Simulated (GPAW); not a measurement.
## A GW chain in GPAW: WO3 (P6/mmm)

Aim: the G0W0 gap of WO3 (P6/mmm) on LDA, step by step.

Calculated with GPAW 26.7.0; LDA and many-body steps on it, plane waves.

## (1) The structure

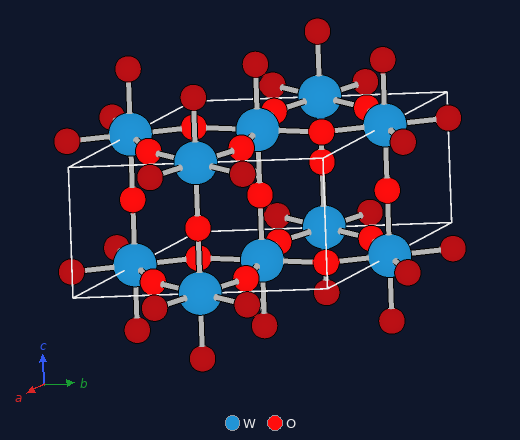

Start, viewed slightly off an axis; tungsten blue, oxygen red. Some periodic images of atoms are drawn too.

Coordinates:

```
W O
1.0
     7.29800    0.00000    0.00000
    -3.64900    6.32025    0.00000
     0.00000    0.00000    3.89900
W O
3 9
Direct
  0.50000 0.00000 0.00000
  0.50000 0.50000 0.00000
  0.00000 0.50000 0.00000
  0.50000 0.00000 0.50000
  0.50000 0.50000 0.50000
  0.00000 0.50000 0.50000
  0.21200 0.42400 0.00000
  0.78800 0.21200 0.00000
  0.57600 0.78800 0.00000
  0.78800 0.57600 0.00000
  0.21200 0.78800 0.00000
  0.42400 0.21200 0.00000
```

The cell and positions come from the Crystallography Open Database and are kept as given unless a step says otherwise. Spin-orbit coupling is left out unless a step names it.

## (2) Ground state

This step: GPAW 26.7.0; DFT, LDA, plane waves, PAW.

The ground-state density comes first.

Contents of run.py:

```python
import json
import numpy as np
from gpaw.mpi import world
from ase import Atoms
from gpaw import GPAW, PW, FermiDirac

atoms = Atoms(['W', 'W', 'W', 'O', 'O', 'O', 'O', 'O', 'O', 'O', 'O', 'O'],
    cell=[[7.2980000000, 0.0000000000, 0.0000000000],
      [-3.6490000000, 6.3202533968, 0.0000000000],
      [0.0000000000, 0.0000000000, 3.8990000000]],
    scaled_positions=[[0.5000000000, 0.0000000000, 0.0000000000],
      [0.5000000000, 0.5000000000, 0.0000000000],
      [0.0000000000, 0.5000000000, 0.0000000000],
      [0.5000000000, 0.0000000000, 0.5000000000],
      [0.5000000000, 0.5000000000, 0.5000000000],
      [0.0000000000, 0.5000000000, 0.5000000000],
      [0.2120000000, 0.4240000000, 0.0000000000],
      [0.7880000000, 0.2120000000, 0.0000000000],
      [0.5760000000, 0.7880000000, 0.0000000000],
      [0.7880000000, 0.5760000000, 0.0000000000],
      [0.2120000000, 0.7880000000, 0.0000000000],
      [0.4240000000, 0.2120000000, 0.0000000000]],
    pbc=(True, True, True))
calc = GPAW(mode=PW(600),
    xc='LDA',
    kpts={'size': (3, 3, 6), 'gamma': True},
    occupations=FermiDirac(0.001),
    nbands=-12,
    convergence={'density': 1e-6, 'bands': -3},
    maxiter=100,
    txt='gs.txt')
atoms.calc = calc
res = {'energy': atoms.get_potential_energy()}
kpts = calc.get_ibz_k_points()
res['kpts'] = kpts
res['eigenvalues'] = [calc.get_eigenvalues(kpt=k) for k in range(len(kpts))]
res['n_electrons'] = calc.get_number_of_electrons()
calc.write('gs.gpw')

if world.rank == 0:
    with open('result.json', 'w') as f:
        json.dump(res, f, default=lambda x: x.tolist())
```

Command:

```console
$ mpirun -n 8 gpaw python run.py
```

Numbers of over 12 decimals in the logs are rounded to 6 here.

The program printed:

```text
__  _  _
 | _ |_)|_||  |
 |__||  | ||/\| - 26.7.0

Input parameters:
  mode=PW(ecut=600.0),
  convergence={'density': 1e-06, 'bands': -3},
  kpts=MonkhorstPack(size=(3, 3, 6), gamma=True),
  maxiter=100,
  nbands=-12,
  occupations=Occupations(name='fermi-dirac', width=0.001, fixmagmom=False),
  xc=XC(name='LDA')
  [... matrices ...]
Diagonalizing LCAO Hamiltonian
Converting LCAO to pw mode

         O         O
            O      O
         W         W O O
              O    O     O
                     W

Atoms  # Å, Bohr magnetons
|    | symbol |         x |        y |        z |    initial magnetic moments |
|  0 |      W |  3.649000 | 0.000000 | 0.000000 | ( 0.0000,  0.0000,  0.0000) |
|  1 |      W |  1.824500 | 3.160127 | 0.000000 | ( 0.0000,  0.0000,  0.0000) |
|  2 |      W | -1.824500 | 3.160127 | 0.000000 | ( 0.0000,  0.0000,  0.0000) |
|  3 |      O |  3.649000 | 0.000000 | 1.949500 | ( 0.0000,  0.0000,  0.0000) |
|  4 |      O |  1.824500 | 3.160127 | 1.949500 | ( 0.0000,  0.0000,  0.0000) |
|  5 |      O | -1.824500 | 3.160127 | 1.949500 | ( 0.0000,  0.0000,  0.0000) |
|  6 |      O | -0.000000 | 2.679787 | 0.000000 | ( 0.0000,  0.0000,  0.0000) |
|  7 |      O |  4.977236 | 1.339894 | 0.000000 | ( 0.0000,  0.0000,  0.0000) |
|  8 |      O |  1.328236 | 4.980360 | 0.000000 | ( 0.0000,  0.0000,  0.0000) |
|  9 |      O |  3.649000 | 3.640466 | 0.000000 | ( 0.0000,  0.0000,  0.0000) |
| 10 |      O | -1.328236 | 4.980360 | 0.000000 | ( 0.0000,  0.0000,  0.0000) |
| 11 |      O |  2.320764 | 1.339894 | 0.000000 | ( 0.0000,  0.0000,  0.0000) |

Unit cell  # Å
| periodic |         x |        y |        z |  lengths |     angles |
|      yes |  7.298000 | 0.000000 | 0.000000 | 7.298000 |  90.000000 |
|      yes | -3.649000 | 6.320253 | 0.000000 | 7.298000 |  90.000000 |
|      yes |  0.000000 | 0.000000 | 3.899000 | 3.899000 | 120.000000 |

Number of symmetries: 24
Symmetry operations  # r_c * U_cc + t_c -> r_c
|    | kind |            matrix            |
|  0 |  σ   |  1, 1, 0,  0,-1, 0,  0, 0, 1 |
|  1 |  C2  |  1, 1, 0,  0,-1, 0,  0, 0,-1 |
|  2 |  C6  |  1, 1, 0, -1, 0, 0,  0, 0, 1 |
|  3 |  S6  |  1, 1, 0, -1, 0, 0,  0, 0,-1 |
|  4 |  E   |  1, 0, 0,  0, 1, 0,  0, 0, 1 |
|  5 |  σ   |  1, 0, 0,  0, 1, 0,  0, 0,-1 |
|  6 |  σ   |  1, 0, 0, -1,-1, 0,  0, 0, 1 |
|  7 |  C2  |  1, 0, 0, -1,-1, 0,  0, 0,-1 |
|  8 |  σ   |  0, 1, 0,  1, 0, 0,  0, 0, 1 |
|  9 |  C2  |  0, 1, 0,  1, 0, 0,  0, 0,-1 |
| 10 |  C3  |  0, 1, 0, -1,-1, 0,  0, 0, 1 |
| 11 |  S3  |  0, 1, 0, -1,-1, 0,  0, 0,-1 |
| 12 |  C6  |  0,-1, 0,  1, 1, 0,  0, 0, 1 |
| 13 |  S6  |  0,-1, 0,  1, 1, 0,  0, 0,-1 |
| 14 |  σ   |  0,-1, 0, -1, 0, 0,  0, 0, 1 |
| 15 |  C2  |  0,-1, 0, -1, 0, 0,  0, 0,-1 |
| 16 |  σ   | -1, 0, 0,  1, 1, 0,  0, 0, 1 |
| 17 |  C2  | -1, 0, 0,  1, 1, 0,  0, 0,-1 |
| 18 |  C2  | -1, 0, 0,  0,-1, 0,  0, 0, 1 |
| 19 |  i   | -1, 0, 0,  0,-1, 0,  0, 0,-1 |
| 20 |  C3  | -1,-1, 0,  1, 0, 0,  0, 0, 1 |
| 21 |  S3  | -1,-1, 0,  1, 0, 0,  0, 0,-1 |
| 22 |  σ   | -1,-1, 0,  0, 1, 0,  0, 0, 1 |
| 23 |  C2  | -1,-1, 0,  0, 1, 0,  0, 0,-1 |

BZ-sampling:
  Number of BZ points: 54
  Number of IBZ points: 12

  Monkhorst-Pack size: [3, 3, 6]
  Monkhorst-Pack shift: [0.0, 0.0, 0.083333]

K-points  # in reciprocal-cell coordinates
|     |                                coordinates |     weight |
|   0 | (  0.00000000,   0.00000000,   0.00000000) | 0.01851852 |
|   1 | (  0.00000000,   0.00000000,   0.16666667) | 0.03703704 |
|   2 | (  0.00000000,   0.00000000,   0.33333333) | 0.03703704 |
|   3 | (  0.00000000,   0.00000000,   0.50000000) | 0.01851852 |
|   4 | (  0.33333333,   0.00000000,   0.00000000) | 0.11111111 |
|   5 | (  0.33333333,   0.00000000,   0.16666667) | 0.22222222 |
|   6 | (  0.33333333,   0.00000000,   0.33333333) | 0.22222222 |
|   7 | (  0.33333333,   0.00000000,   0.50000000) | 0.11111111 |
|   8 | (  0.33333333,   0.33333333,   0.00000000) | 0.03703704 |
|   9 | (  0.33333333,   0.33333333,   0.16666667) | 0.07407407 |
| ... |                                            |            |
|  11 | (  0.33333333,   0.33333333,   0.50000000) | 0.03703704 |

Plane wave coefficients: 6081
Cutoff: 600.0 eV

Spin-components: 1 (collinear spins)
Bands:           60
Projectors:      63
Spin-degeneracy: 2
Datatype:        complex128

  Storage: CPU
  Wave functions: 70_053_120 bytes (8_756_640 per core)
  Projectors: 37_361_664 bytes (4_670_208 per core)
  [... matrices ...]
Parallelization:
  kpt:    4
  domain: 2
  band:   1

Density:
  Valence electrons: 96.0
  Components: 1
  Grid points: [42 42 24]
  Charge: 0.0  # |e|

Potential:
  Grid points: [42 42 24]

species:
  W:
    name:    Tungsten
    Z:       74.0
    valence: 14
    core:    60
    charge:  0.0  # [|e|]
    compensation charges:
      type: gauss
      rc: 0.40  # [Å]
      lmax: 2
    cutoffs:
      filter: 2.36  # [Å]
      core: 3.02  # [Å]
    projectors
    | kind |    occ | energy [eV] | rcut [Å] |
    |   5s |  2.000 |     -79.053 |    1.344 |
    |   6s |  2.000 |      -5.886 |    1.344 |
    |   5p |  6.000 |     -43.417 |    1.355 |
    |   6p |  0.000 |      -1.469 |    1.355 |
    |   5d |  4.000 |      -4.693 |    1.228 |
    |    d |        |      22.518 |    1.228 |

    Using partial waves for W as LCAO basis

  O:
    name:    Oxygen
    Z:       8.0
    valence: 6
    core:    2
    charge:  0.0  # [|e|]
    compensation charges:
      type: gauss
      rc: 0.21  # [Å]
      lmax: 2
    cutoffs:
      filter: 1.17  # [Å]
      core: 0.83  # [Å]
    projectors
    | kind |    occ | energy [eV] | rcut [Å] |
    |   2s |  2.000 |     -23.752 |    0.688 |
    |   2p |  4.000 |      -9.195 |    0.598 |
    |    s |        |       3.459 |    0.688 |
    |    p |        |      18.016 |    0.598 |
    |    d |        |       0.000 |    0.619 |

    Using partial waves for O as LCAO basis

Reference energy: -1333799.491256  # eV

eigensolver:
  PPCG
  Converge bands: -3
  niter=2

density mixing:
  MSR1-Mixer
  Pratt-step length: 0.05
  Maximum mixing coefficient: 0.75
  Old densities: 10
  SVD Regularization: 0.005
  Good broyden scale: 1.0
  Trust region scale: 1.0
  Backstep threshold: 4.0
  History deletion threshold: 6.0
  Fourier metric: weight=20.0, sigma=0.015

occupation numbers:
  Fermi-Dirac:
    width: 0.0010  # eV

poisson solver:
  ecut: 4800.0  # eV

xc functional:
  name: None

Initialization done in: 1.962 s

convergence criteria:
- Maximum integral of absolute [dens]ity change: 1e-06 electrons / valence electron
- Maximum [total energy] change in last 3 cyles: 0.0005 eV / valence electron
- Maximum integral of absolute [eigenst]ate change: 4e-08 eV^2 / valence electron
maximum number of iterations: 100

SCF iterations
|iter     |     time |      energy | eigst |  dens |
|iter:   1|  | -136.257189 | +0.30 |       |
|iter:   2|  | -130.344756 | -0.82 | -0.77 |
|iter:   3|  | -117.961764 | +0.28 | -0.83 |
|iter:   4|  | -117.523156 | -1.03 | -1.39 |
|iter:   5|  | -117.382040 | -1.76 | -1.64 |
|iter:   6|  | -117.360853 | -2.34 | -2.08 |
|iter:   7|  | -117.349354c| -3.06 | -2.41 |
|iter:   8|  | -117.349059c| -4.02 | -3.10 |
|iter:   9|  | -117.349033c| -5.06 | -3.60 |
|iter:  10|  | -117.349032c| -5.55 | -4.17 |
|iter:  11|  | -117.349032c| -5.96 | -4.94 |
|iter:  12|  | -117.349032c| -6.35 | -5.36 |
|iter:  13|  | -117.349032c| -6.60 | -6.02c|
|iter:  14|  | -117.349032c| -6.96 | -6.73c|
|iter:  15|  | -117.349032c| -7.24 | -7.24c|
|iter:  16|  | -117.349032c| -7.58c| -7.50c|

Converged in 16 steps
SCF loop duration: 17.560 s (1.097 s/step)
Energy contributions relative to reference atoms: (reference = -1333799.491256)
  [... matrices ...]
Energy contributions:
  Kinetic:          57.691433
  Coulomb:         -82.726921
  Zero:              1.250822
  External:          0.000000
  Xc:              -93.564366
  Entropy:          -0.000000
  Spinorbit:         0.000000
  ----------------------------
  Free energy:    -117.349032
  Extrapolated:   -117.349032

dipole moment: (-24.021522, -41.606497, -109.720755)  # |e|*Ang

Fermi level: 1.976
Eigenvalues  # (at kpt = [0.000, 0.000, 0.000])
| band index |      eig [eV] | occ [0-2] |
|          0 |       -72.729 |     2.000 |
|        ... |               |           |
|         40 |         0.566 |     2.000 |
|         41 |         0.566 |     2.000 |
|         42 |         0.649 |     2.000 |
|         43 |         0.649 |     2.000 |
|         44 |         0.801 |     2.000 |
|         45 |         0.961 |     2.000 |
|         46 |         1.002 |     2.000 |
|         47 |         1.002 |     2.000 |
|         48 |         2.396 |     0.000 |
[...]
|         52 |         4.280 |     0.000 |
|         53 |         5.944 |     0.000 |
|         54 |         6.050 |     0.000 |
|         55 |         6.050 |     0.000 |
|        ... |               |           |
|         59 |         7.851 |     0.000 |

Gap: 0.484 eV
Transition (v -> c):
  (s=0, k=3, n=47, [0.00, 0.00, 0.50]) -> (s=0, k=0, n=48, [0.00, 0.00, 0.00])
Direct/indirect transitions are different
Direct gap: 1.393 eV
Transition at: (s=0, k=0, n=47, [0.00, 0.00, 0.00])
# Writing to gs.gpw (mode='')
  [... matrices ...]
```

Elapsed: 21 s, on 8 MPI ranks of Arm Neoverse V2, shared host; peak memory 1.7 GiB.

This step gave:

```yaml
total_energy: -117.3490 eV
gap: 0.4842 eV
k_of_the_valence_top: 0, 0, 0.5
k_of_the_conduction_bottom: 0, 0, 0
least_direct_gap: 1.393 eV
```

The gap is indirect, with the least direct gap 0.91 eV higher.

## (3) Bands along the symmetry lines

Levels along a band path, at the cheap level, show where the edges lie and whether the meshes to come will hold them.

Contents of run.py:

```python
import json
import numpy as np
from gpaw.mpi import world
from gpaw import GPAW

path = [[0.000000, 0.000000, 0.000000],
    [0.062500, 0.000000, 0.000000],
    [0.125000, 0.000000, 0.000000],
    [0.187500, 0.000000, 0.000000],
    [0.250000, 0.000000, 0.000000],
    [0.312500, 0.000000, 0.000000],
    [0.375000, 0.000000, 0.000000],
    [0.437500, 0.000000, 0.000000],
    [0.500000, 0.000000, 0.000000],
    [0.479167, 0.041667, 0.000000],
    [0.458333, 0.083333, 0.000000],
    [0.437500, 0.125000, 0.000000],
    [0.416667, 0.166667, 0.000000],
    [0.395833, 0.208333, 0.000000],
    [0.375000, 0.250000, 0.000000],
    [0.354167, 0.291667, 0.000000],
    [0.333333, 0.333333, 0.000000],
    [0.291667, 0.291667, 0.000000],
    [0.250000, 0.250000, 0.000000],
    [0.208333, 0.208333, 0.000000],
    [0.166667, 0.166667, 0.000000],
    [0.125000, 0.125000, 0.000000],
    [0.083333, 0.083333, 0.000000],
    [0.041667, 0.041667, 0.000000],
    [0.000000, 0.000000, 0.000000],
    [0.000000, 0.000000, 0.062500],
    [0.000000, 0.000000, 0.125000],
    [0.000000, 0.000000, 0.187500],
    [0.000000, 0.000000, 0.250000],
    [0.000000, 0.000000, 0.312500],
    [0.000000, 0.000000, 0.375000],
    [0.000000, 0.000000, 0.437500],
    [0.000000, 0.000000, 0.500000],
    [0.062500, 0.000000, 0.500000],
    [0.125000, 0.000000, 0.500000],
    [0.187500, 0.000000, 0.500000],
    [0.250000, 0.000000, 0.500000],
    [0.312500, 0.000000, 0.500000],
    [0.375000, 0.000000, 0.500000],
    [0.437500, 0.000000, 0.500000],
    [0.500000, 0.000000, 0.500000],
    [0.479167, 0.041667, 0.500000],
    [0.458333, 0.083333, 0.500000],
    [0.437500, 0.125000, 0.500000],
    [0.416667, 0.166667, 0.500000],
    [0.395833, 0.208333, 0.500000],
    [0.375000, 0.250000, 0.500000],
    [0.354167, 0.291667, 0.500000],
    [0.333333, 0.333333, 0.500000],
    [0.291667, 0.291667, 0.500000],
    [0.250000, 0.250000, 0.500000],
    [0.208333, 0.208333, 0.500000],
    [0.166667, 0.166667, 0.500000],
    [0.125000, 0.125000, 0.500000],
    [0.083333, 0.083333, 0.500000],
    [0.041667, 0.041667, 0.500000],
    [0.000000, 0.000000, 0.500000],
    [0.500000, 0.000000, 0.500000],
    [0.500000, 0.000000, 0.437500],
    [0.500000, 0.000000, 0.375000],
    [0.500000, 0.000000, 0.312500],
    [0.500000, 0.000000, 0.250000],
    [0.500000, 0.000000, 0.187500],
    [0.500000, 0.000000, 0.125000],
    [0.500000, 0.000000, 0.062500],
    [0.500000, -0.000000, 0.000000],
    [0.333333, 0.333333, 0.500000],
    [0.333333, 0.333333, 0.437500],
    [0.333333, 0.333333, 0.375000],
    [0.333333, 0.333333, 0.312500],
    [0.333333, 0.333333, 0.250000],
    [0.333333, 0.333333, 0.187500],
    [0.333333, 0.333333, 0.125000],
    [0.333333, 0.333333, 0.062500],
    [0.333333, 0.333333, 0.000000]]
calc = GPAW('gs.gpw').fixed_density(kpts=path,
    symmetry='off',
    nbands=58,
    convergence={'bands': 54},
    txt='bands.txt')
res = {}
kpts = calc.get_ibz_k_points()
res['kpts'] = kpts
res['eigenvalues'] = [calc.get_eigenvalues(kpt=k) for k in range(len(kpts))]
res['n_electrons'] = calc.get_number_of_electrons()

if world.rank == 0:
    with open('result.json', 'w') as f:
        json.dump(res, f, default=lambda x: x.tolist())
```

Command:

```console
$ mpirun -n 8 gpaw python run.py
```

The program printed:

```text
Diagonalizing LCAO Hamiltonian
Converting LCAO to pw mode
convergence criteria:
- Maximum integral of absolute [eigenst]ate change: 4e-08 eV^2 / valence electron
maximum number of iterations: 100

SCF iterations
|iter     |     time |      energy | eigst |  dens |
|iter:   1|  |             | +0.27 |       |
|iter:   2|  |             | -1.22 |       |
|iter:   3|  |             | -2.25 |       |
[...]
|iter:  12|  |             | -6.94 |       |
|iter:  13|  |             | -7.32 |       |
|iter:  14|  |             | -7.61c|       |
SCF steps: 14
  __  _  _
 | _ |_)|_||  |
 |__||  | ||/\| - 26.7.0

Input parameters:
  mode=PW(ecut=600.0),
  convergence={'bands': 54},
  gpts=array([42, 42, 24]),
  kpts=KPoints(kpts=array([[ 0.      ,  0.      ,  0.      ],
         [ 0.0625  ,  0.      ,  0.      ],
         [ 0.125   ,  0.      ,  0.      ],
         [ 0.1875  ,  0.      ,  0.      ],
[...]
[ 0.479167,  0.041667,  0.      ],
         [ 0.458333,  0.083333,  0.      ],
[...]
[ 0.416667,  0.166667,  0.      ],
[...]
[ 0.5     ,  0.      ,  0.0625  ],
         [ 0.5     , -0.      ,  0.      ],
[...]
[ 0.333333,  0.333333,  0.125   ],
         [ 0.333333,  0.333333,  0.0625  ],
         [ 0.333333,  0.333333,  0.      ]])),
  maxiter=100,
  nbands=58,
  occupations=Occupations(name='fermi-dirac', width=0.001, fixmagmom=False),
  parallel={},
  symmetry=Symmetry(point_group=False, time_reversal=False),
  xc=XC(name='LDA')
  [... matrices ...]
timing:  # [seconds]
  Total: 0.028  # ━━━━━━━━━━━━━━━━━━━━━━━━━━━━━━━━━━━━━━━━━━━━━━━━━━━━━━━━━━━
```

It took 87 s on 8 MPI ranks; peak memory 2.7 GiB; 12 min of CPU time.

This step gave:

| Item | Value |
| --- | --- |
| gap | 0.4842 eV |
| k of the valence top | 0, 0, 0.5 |
| k of the conduction bottom | 0, 0, 0 |
| least direct gap | 1.385 eV |

The gap is 0.484 eV, as in the run before at this level.

The electronic bands at the labelled points (eV, zero at the top of the highest filled band):

| point | band 45 | band 46 | band 47 | band 48 | band 49 | band 50 | band 51 | band 52 |
| --- | --- | --- | --- | --- | --- | --- | --- | --- |
| Γ | -1.11 | -0.95 | -0.91 | -0.91 | 0.48 | 0.61 | 0.61 | 2.37 |
| M | -1.19 | -0.93 | -0.87 | -0.82 | 0.56 | 2.50 | 2.57 | 2.58 |
| K | -1.33 | -1.09 | -1.09 | -0.68 | 1.67 | 1.67 | 1.87 | 2.39 |
| Γ | -1.11 | -0.95 | -0.91 | -0.91 | 0.48 | 0.61 | 0.61 | 2.37 |
| A | -1.31 | -0.07 | 0.00 | 0.00 | 2.40 | 2.40 | 3.72 | 3.77 |
| L | -0.59 | -0.55 | -0.44 | -0.03 | 2.62 | 3.50 | 3.75 | 4.12 |
| H | -0.84 | -0.31 | -0.22 | -0.22 | 2.45 | 3.95 | 3.95 | 3.97 |
| A | -1.31 | -0.07 | 0.00 | 0.00 | 2.40 | 2.40 | 3.72 | 3.77 |
| jump to L | -0.59 | -0.55 | -0.44 | -0.03 | 2.62 | 3.50 | 3.75 | 4.12 |
| M | -1.19 | -0.93 | -0.87 | -0.82 | 0.56 | 2.50 | 2.57 | 2.58 |
| jump to H | -0.84 | -0.31 | -0.22 | -0.22 | 2.45 | 3.95 | 3.95 | 3.97 |
| K | -1.33 | -1.09 | -1.09 | -0.68 | 1.67 | 1.67 | 1.87 | 2.39 |

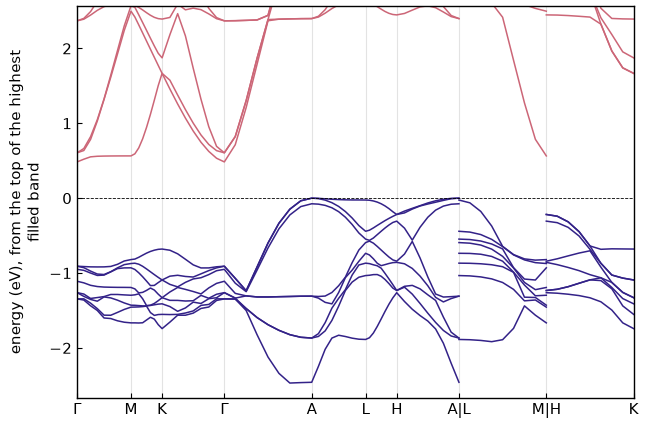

Electronic bands along the path; lines of filled and empty bands in two colours.

## (4) Empty states on the mesh, 3×3×4 mesh, 1165 bands

The sums over transitions need many empty states on a uniform mesh; this step solves for them.

Contents of run.py:

```python
import json
import numpy as np
from gpaw.mpi import world
from gpaw import GPAW

calc = GPAW('gs.gpw').fixed_density(kpts={'size': (3, 3, 4), 'gamma': True},
    parallel={'domain': 1, 'band': 1},
    txt='nscf.txt')
calc.diagonalize_full_hamiltonian(nbands=1165)
calc.write('full.gpw', mode='all')
res = {}
kpts = calc.get_ibz_k_points()
res['kpts'] = kpts
res['eigenvalues'] = [calc.get_eigenvalues(kpt=k) for k in range(len(kpts))]
res['n_electrons'] = calc.get_number_of_electrons()

if world.rank == 0:
    with open('result.json', 'w') as f:
        json.dump(res, f, default=lambda x: x.tolist())
```

Command:

```console
$ mpirun -n 8 gpaw python run.py
```

The program printed:

```text
Diagonalizing LCAO Hamiltonian
Converting LCAO to pw mode
convergence criteria:
- Maximum integral of absolute [eigenst]ate change: 4e-08 eV^2 / valence electron
maximum number of iterations: 100

SCF iterations
|iter     |     time |      energy | eigst |  dens |
|iter:   1|  |             | +0.40 |       |
|iter:   2|  |             | -0.93 |       |
|iter:   3|  |             | -1.79 |       |
[...]
|iter:  15|  |             | -7.07 |       |
|iter:  16|  |             | -7.25 |       |
|iter:  17|  |             | -7.57c|       |
SCF steps: 17
  __  _  _
 | _ |_)|_||  |
 |__||  | ||/\| - 26.7.0

Input parameters:
  mode=PW(ecut=600.0),
  convergence={'density': 1e-06, 'bands': -3},
  gpts=array([42, 42, 24]),
  kpts=MonkhorstPack(size=(3, 3, 4), gamma=True),
  maxiter=100,
  nbands=60,
  occupations=Occupations(name='fermi-dirac', width=0.001, fixmagmom=False),
  parallel={'domain': 1, 'band': 1},
  xc=XC(name='LDA')
Matrix size: 6081x6081
# Writing to full.gpw (mode='all')
  [... matrices ...]

timing:  # [seconds]
  Total: 386.615  # ━━━━━━━━━━━━━━━━━━━━━━━━━━━━━━━━━━━━━━━━━━━━━━━━━━━━━━━━━
```

Wall time 6.8 min (8 MPI ranks); peak memory 20 GiB; 54 min of CPU time.

Numbers from this step:

```yaml
gap: 0.4842 eV
k_of_the_valence_top: 0, 0, 0.5
k_of_the_conduction_bottom: 0, 0, 0
least_direct_gap: 1.393 eV
k_points_computed: 9
lowest_point_of_the_top_converged_band_above_the_valence_top: 188.8809 eV
```

On this mesh the gap is 0.484 eV.

(Continued in part 2 of 2.)

[Paths, hosts, dates, memory and timing lines, banners, echoed tables and standing remarks are left out of the program output.]

[Logs are printed without paths, hosts, clocks, repeated set-up lines and the standing remarks that a program may print on its own settings, such as how far it seeks lower states.]

[Runs of the session that timed out or met a known fault of the program may be left out.]

[Hosts, paths, dates, database ids (printed as entryN), source tags and the programs' standing remarks are cut or masked in the printed files.]
